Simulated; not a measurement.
# SnO₂ seen along its three axes

SnO₂, tetragonal, space group P4₂/mnm (No. 136), a = 4.769 Å and c = 3.211 Å. The picture shows the structure after relaxing cell and atoms with PBEsol.

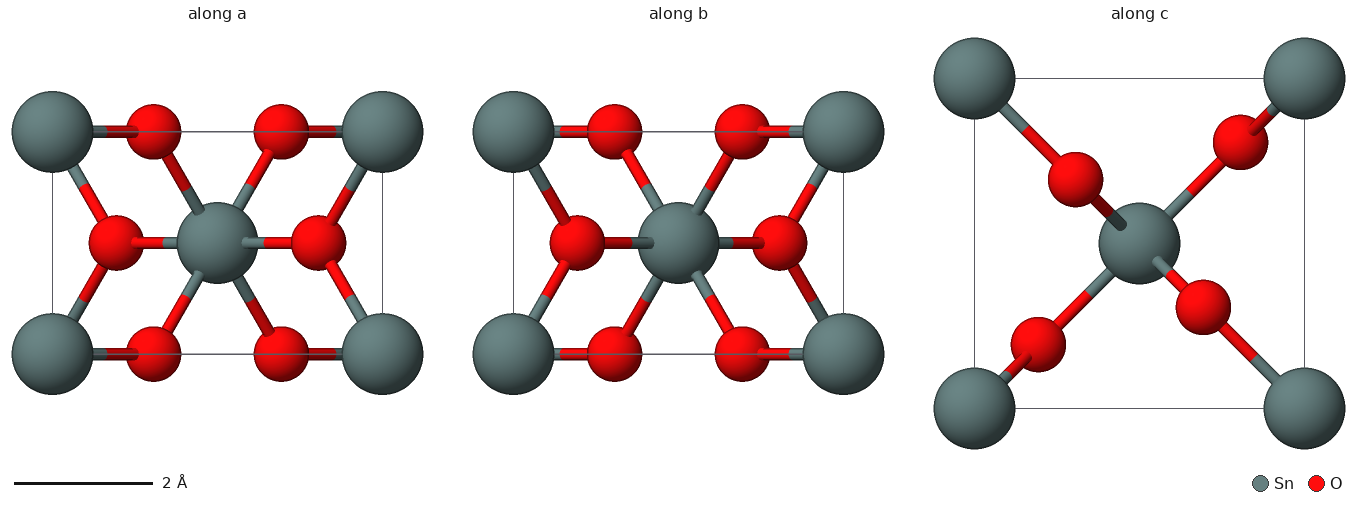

Down c the outline of the cell is a square, 4.77 Å on a side. The other two views show the cell's height c = 3.21 Å.

Atoms that lie behind one another merge in such a view: the 15 balls drawn show at 11 places down a, 11 places down b and 9 places down c.

The run (cell relaxation, PBEsol, SnO2, 12 atoms, k-mesh 6×6×6, cutoff 600 eV) took 44 s on 4 threads of Arm Neoverse V2, shared host.
